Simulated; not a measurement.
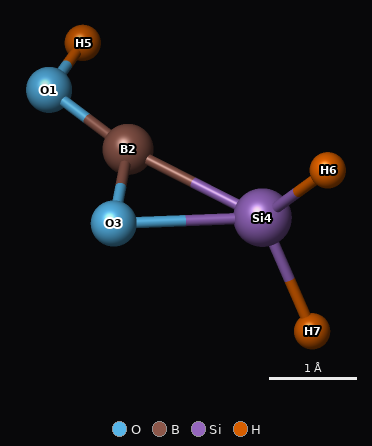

Fig. 1: The structure as given in the input (ball-and-stick view, seen at a tilt; atoms are numbered from 1 in the order of the input). Bond lengths as drawn: B–O 1.34 to 1.35 Å, B–Si 1.90 Å, H–O 0.96 Å, H–Si 1.48 Å and O–Si 1.74 Å.

**Run report: BSiH3O2, molecular dynamics (part 1 of 2)**

BSiH3O2, computed with RKS r2SCAN/6-31G*.

The geometry comes from this level: PBE0-D4/def2-TZVP. Figures and captions count atoms from 1; the log counts them from 0 in places.

**Input file**
```yaml
crystal:
  periodic: [false, false, false]
  atoms:
    - {symbol: O, position_ang: [-1.652073, -0.796526, -0.963626]}
    - {symbol: B, position_ang: [-0.566799, -0.392440, -0.286911]}
    - {symbol: O, position_ang: [0.190731, -1.049022, 0.623224]}
    - {symbol: Si, position_ang: [0.912316, 0.523273, 0.465313]}
    - {symbol: H, position_ang: [-2.001561, -0.126829, -1.554729]}
    - {symbol: H, position_ang: [0.878692, 1.302452, 1.726934]}
    - {symbol: H, position_ang: [2.299994, 0.471092, -0.055805]}
basis:
  gaussian: {orbitals: "6-31G*"}
hamiltonian: {xc: {name: r2SCAN}}
md: {timestep: 1 fs, n_steps: 20, ensemble: nve, temperature: 500, initial_velocities: maxwell_boltzmann, seed: 485}
```

Run on 2 threads of Arm Neoverse V1, 23 GiB of memory available, shared host.

Command:
```bash
dft run in.yaml --threads 2 --pin off --events-out ev --progress --plain --max-ram 4352MiB
```

**The program's output**
```
Functional definition: r2SCAN
  name "r2SCAN"
  cite "Furness, Kaplan, Ning, Perdew & Sun, J. Phys. Chem. Lett. 11, 8208 (2020) doi:10.1021/acs.jpclett.0c02405"
  cite "Furness, Kaplan, Ning, Perdew & Sun, J. Phys. Chem. Lett. 11, 9248 (2020) doi:10.1021/acs.jpclett.0c03077"
  parent r2scan
  parameter k0 = 0.174
  parameter k1 = 0.065
  parameter a1 = 4.9479
  exchange = r2scan_x(k0 = k0, k1 = k1, a1 = a1)
  correlation = r2scan_c
749 factors; their error is unknown
mean field evaluation 1: about -12687.9088 eV, gradient 6.2e1 eV
mean field evaluation 2: about -12653.8101 eV, gradient 1.4e2 eV
mean field evaluation 4: about -12694.4172 eV, gradient 1.3e1 eV
mean field evaluation 8: about -12694.7358 eV, gradient 1.9e-1 eV
mean field evaluation 16: about -12694.6747 eV, gradient 1.1e-5 eV
mean field -12694.67472912 eV, -466.5206915354 hartree, gradient 1.1e-5 eV, S^2 0.000000; 0 other end points of the search recorded, 0 dependent functions left out
the calculation of the forces begins
reference -12694.67473772 eV, -466.5206918516 hartree; 19, 19 occupied and 51, 51 virtual orbitals, 749 factors
md step     0: t =     0.00 fs  T =   500.0 K  F+E_penalty+E_count = -12694.67472912 eV  E_kin = 0.323150 eV  conserved = -12694.35157912 eV  (26 SCF iters)
these checks for a lower state are left out or cut short: starts, cluster_reference, orbital_swaps, neighbouring_geometries, increment
749 factors; their error is unknown
mean field -12694.65028741 eV, -466.5197933194 hartree, gradient 9.5e-6 eV, S^2 0.000000; 0 other end points of the search recorded, 0 dependent functions left out
[... from here on the field's lines of each further geometry are left out, up to the last ...]
md step     1: t =     1.00 fs  T =   464.3 K  F+E_penalty+E_count = -12694.65028741 eV  E_kin = 0.300102 eV  conserved = -12694.35018492 eV  (29 SCF iters)
md step     2: t =     2.00 fs  T =   400.0 K  F+E_penalty+E_count = -12694.60796361 eV  E_kin = 0.258509 eV  conserved = -12694.34945453 eV  (29 SCF iters)
md step     3: t =     3.00 fs  T =   325.7 K  F+E_penalty+E_count = -12694.55981864 eV  E_kin = 0.210497 eV  conserved = -12694.34932181 eV  (29 SCF iters)
md step     4: t =     4.00 fs  T =   251.4 K  F+E_penalty+E_count = -12694.51074121 eV  E_kin = 0.162496 eV  conserved = -12694.34824570 eV  (29 SCF iters)
md step     5: t =     5.00 fs  T =   201.9 K  F+E_penalty+E_count = -12694.47753560 eV  E_kin = 0.130470 eV  conserved = -12694.34706604 eV  (30 SCF iters)
md step     6: t =     6.00 fs  T =   201.9 K  F+E_penalty+E_count = -12694.47780664 eV  E_kin = 0.130486 eV  conserved = -12694.34732042 eV  (29 SCF iters)
md step     7: t =     7.00 fs  T =   245.2 K  F+E_penalty+E_count = -12694.50750391 eV  E_kin = 0.158478 eV  conserved = -12694.34902560 eV  (31 SCF iters)
md step     8: t =     8.00 fs  T =   294.4 K  F+E_penalty+E_count = -12694.54078143 eV  E_kin = 0.190258 eV  conserved = -12694.35052379 eV  (30 SCF iters)
md step     9: t =     9.00 fs  T =   316.9 K  F+E_penalty+E_count = -12694.55513143 eV  E_kin = 0.204826 eV  conserved = -12694.35030514 eV  (30 SCF iters)
md step    10: t =    10.00 fs  T =   313.2 K  F+E_penalty+E_count = -12694.55210201 eV  E_kin = 0.202392 eV  conserved = -12694.34971011 eV  (31 SCF iters)
md step    11: t =    11.00 fs  T =   291.8 K  F+E_penalty+E_count = -12694.53888408 eV  E_kin = 0.188604 eV  conserved = -12694.35027979 eV  (30 SCF iters)
md step    12: t =    12.00 fs  T =   245.0 K  F+E_penalty+E_count = -12694.50859940 eV  E_kin = 0.158360 eV  conserved = -12694.35023958 eV  (29 SCF iters)
md step    13: t =    13.00 fs  T =   175.9 K  F+E_penalty+E_count = -12694.46250493 eV  E_kin = 0.113689 eV  conserved = -12694.34881565 eV  (29 SCF iters)
md step    14: t =    14.00 fs  T =   114.2 K  F+E_penalty+E_count = -12694.42136885 eV  E_kin = 0.073807 eV  conserved = -12694.34756202 eV  (31 SCF iters)
md step    15: t =    15.00 fs  T =    87.3 K  F+E_penalty+E_count = -12694.40402565 eV  E_kin = 0.056401 eV  conserved = -12694.34762483 eV  (31 SCF iters)
md step    16: t =    16.00 fs  T =    95.0 K  F+E_penalty+E_count = -12694.40991242 eV  E_kin = 0.061381 eV  conserved = -12694.34853143 eV  (31 SCF iters)
md step    17: t =    17.00 fs  T =   119.9 K  F+E_penalty+E_count = -12694.42628002 eV  E_kin = 0.077501 eV  conserved = -12694.34877882 eV  (27 SCF iters)
md step    18: t =    18.00 fs  T =   157.0 K  F+E_penalty+E_count = -12694.44969952 eV  E_kin = 0.101467 eV  conserved = -12694.34823257 eV  (31 SCF iters)
md step    19: t =    19.00 fs  T =   212.9 K  F+E_penalty+E_count = -12694.48645480 eV  E_kin = 0.137570 eV  conserved = -12694.34888527 eV  (29 SCF iters)
the calculation of the forces begins
reference -12694.52627665 eV, -466.5152360078 hartree; 19, 19 occupied and 51, 51 virtual orbitals, 749 factors
749 factors; their error is unknown
mean field evaluation 192: about -12694.5263 eV, gradient 4.1e-5 eV
mean field -12694.52626800 eV, -466.5152356900 hartree, gradient 1.2e-5 eV, S^2 0.000000; 1 other end points of the search recorded, 0 dependent functions left out
the calculation of the forces begins
reference -12694.52627665 eV, -466.5152360078 hartree; 19, 19 occupied and 51, 51 virtual orbitals, 749 factors
md step    20: t =    20.00 fs  T =   272.0 K  F+E_penalty+E_count = -12694.52626800 eV  E_kin = 0.175805 eV  conserved = -12694.35046277 eV  (28 SCF iters)
```

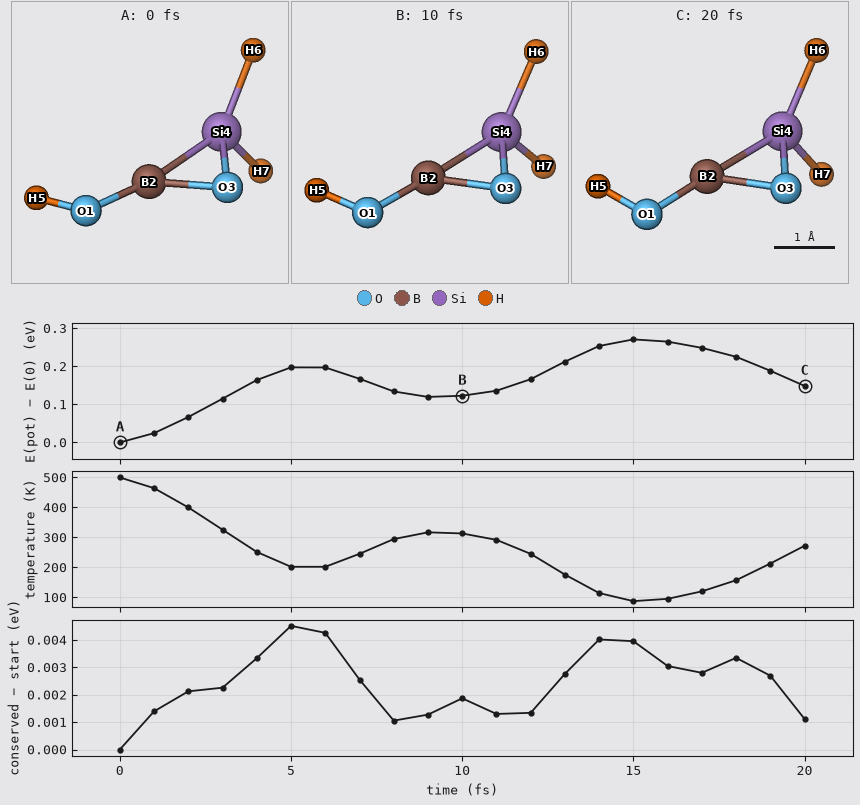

Fig. 2: Frames of the molecular dynamics (ball-and-stick, seen at a tilt) above the curves, on which the letters mark them. The trajectory kept here has 21 frames over 20 fs. The temperature starts at 500 K, ranges from 87 to 500 K and averages 189 K over the second half. The potential energy ends 0.148 eV above its first value. The conserved quantity stays within 0.0045 eV. After an unweighted best fit of the last frame on the first, the root-mean-square displacement is 0.11 Å, and H5 has moved furthest (0.18 Å).

```
Total energy: -12694.52627665 eV, -466.5152360078 hartree
Atom 0 at    -1.620154    -0.840657    -0.998573 Å, force    -0.188944     0.343563     0.339578 eV/Å
Atom 1 at    -0.619856    -0.326474    -0.248282 Å, force     0.764419    -1.289970     0.398305 eV/Å
Atom 2 at     0.148041    -1.075242     0.614393 Å, force     0.248662     1.286083    -0.454309 eV/Å
Atom 3 at     0.943933     0.541220     0.465616 Å, force    -0.344401    -0.659995     0.154310 eV/Å
Atom 4 at    -2.217208    -0.147094    -1.288439 Å, force    -0.226548     0.235596    -0.469139 eV/Å
Atom 5 at     0.907546     1.265976     1.773298 Å, force     0.173810    -0.024705    -0.165267 eV/Å
Atom 6 at     2.345817     0.436962    -0.096325 Å, force    -0.426998     0.109428     0.196523 eV/Å
Dipole moment:    -0.137691     0.536994    -0.167253 e Å
```

**Trajectory as extended XYZ (Å, eV, eV/Å), 21 frames, from step=0 to step=20**
```
7
Properties=species:S:1:pos:R:3:forces:R:3 step=0 time_fs=0.0 energy=-12694.67473 temperature=500.0
O    -1.6521   -0.7965   -0.9636   -0.1414  -0.4086   0.0777
B    -0.5668   -0.3924   -0.2869   -0.0424   0.1430  -0.1003
O     0.1907   -1.0490    0.6232   -0.0938  -0.6324   0.2202
Si    0.9123    0.5233    0.4653    0.2407   0.5718  -0.0749
H    -2.0016   -0.1268   -1.5547   -0.0777   0.2920  -0.1980
H     0.8787    1.3025    1.7269    0.0235   0.0369   0.0801
H     2.3000    0.4711   -0.0558    0.0911  -0.0027  -0.0047
7
Properties=species:S:1:pos:R:3:forces:R:3 step=1 time_fs=1.0 energy=-12694.65029 temperature=464.3
O    -1.6491   -0.7986   -0.9663    0.4447  -0.6952   0.6943
B    -0.5592   -0.3883   -0.2751   -1.0788   0.1976  -0.9942
O     0.1836   -1.0481    0.6184    0.3288  -0.9469   0.6805
Si    0.9120    0.5224    0.4639    0.6267   0.8009   0.0433
H    -2.0342   -0.1425   -1.5338   -0.2167   0.7104  -0.4951
H     0.8892    1.3051    1.7270   -0.0134  -0.0163   0.0511
H     2.3142    0.4822   -0.0473   -0.0914  -0.0506   0.0202
7
Properties=species:S:1:pos:R:3:forces:R:3 step=2 time_fs=2.0 energy=-12694.60796 temperature=400.0
O    -1.6459   -0.8010   -0.9685    0.7219  -0.5908   0.8832
B    -0.5526   -0.3840   -0.2642   -2.0138   0.2895  -1.8164
O     0.1768   -1.0478    0.6141    0.7528  -1.2491   1.1315
Si    0.9120    0.5218    0.4626    0.9772   1.0047   0.1715
H    -2.0690   -0.1514   -1.5176   -0.1374   0.7113  -0.4234
H     0.8995    1.3076    1.7276   -0.0490  -0.0685   0.0185
H     2.3276    0.4928   -0.0386   -0.2517  -0.0971   0.0351
7
Properties=species:S:1:pos:R:3:forces:R:3 step=3 time_fs=3.0 energy=-12694.55982 temperature=325.7
O    -1.6422   -0.8039   -0.9701    0.6302  -0.1414   0.6934
B    -0.5478   -0.3794   -0.2550   -2.7557   0.3862  -2.4778
O     0.1703   -1.0483    0.6104    1.1303  -1.4876   1.5125
Si    0.9122    0.5216    0.4613    1.2468   1.1560   0.2999
H    -2.1051   -0.1535   -1.5054    0.1969   0.3381  -0.0520
H     0.9094    1.3094    1.7283   -0.0824  -0.1117  -0.0093
H     2.3385    0.5025   -0.0295   -0.3662  -0.1395   0.0332
7
Properties=species:S:1:pos:R:3:forces:R:3 step=4 time_fs=4.0 energy=-12694.51074 temperature=251.4
O    -1.6382   -0.8068   -0.9714    0.3370   0.3723   0.3851
B    -0.5454   -0.3745   -0.2479   -3.2327   0.4404  -2.9024
O     0.1646   -1.0496    0.6076    1.4117  -1.6072   1.7611
Si    0.9129    0.5218    0.4601    1.4014   1.2317   0.4180
H    -2.1393   -0.1524   -1.4938    0.6157  -0.1223   0.3530
H     0.9184    1.3102    1.7290   -0.1125  -0.1398  -0.0260
H     2.3460    0.5108   -0.0202   -0.4206  -0.1752   0.0112
7
Properties=species:S:1:pos:R:3:forces:R:3 step=5 time_fs=5.0 energy=-12694.47754 temperature=201.9
O    -1.6339   -0.8095   -0.9724    0.0531   0.7087   0.1691
B    -0.5459   -0.3692   -0.2434   -3.3995   0.4100  -3.0420
O     0.1597   -1.0519    0.6059    1.5600  -1.5648   1.8316
Si    0.9141    0.5224    0.4590    1.4204   1.2177   0.5169
H    -2.1676   -0.1524   -1.4788    0.9135  -0.4207   0.5830
H     0.9264    1.3096    1.7294   -0.1385  -0.1490  -0.0277
H     2.3494    0.5175   -0.0107   -0.4091  -0.2020  -0.0310
```

The run behind this (7 atoms in its input) took 39 s (wall time) on 2 threads of Arm Neoverse V1. The machine was shared, and the program was a development build.
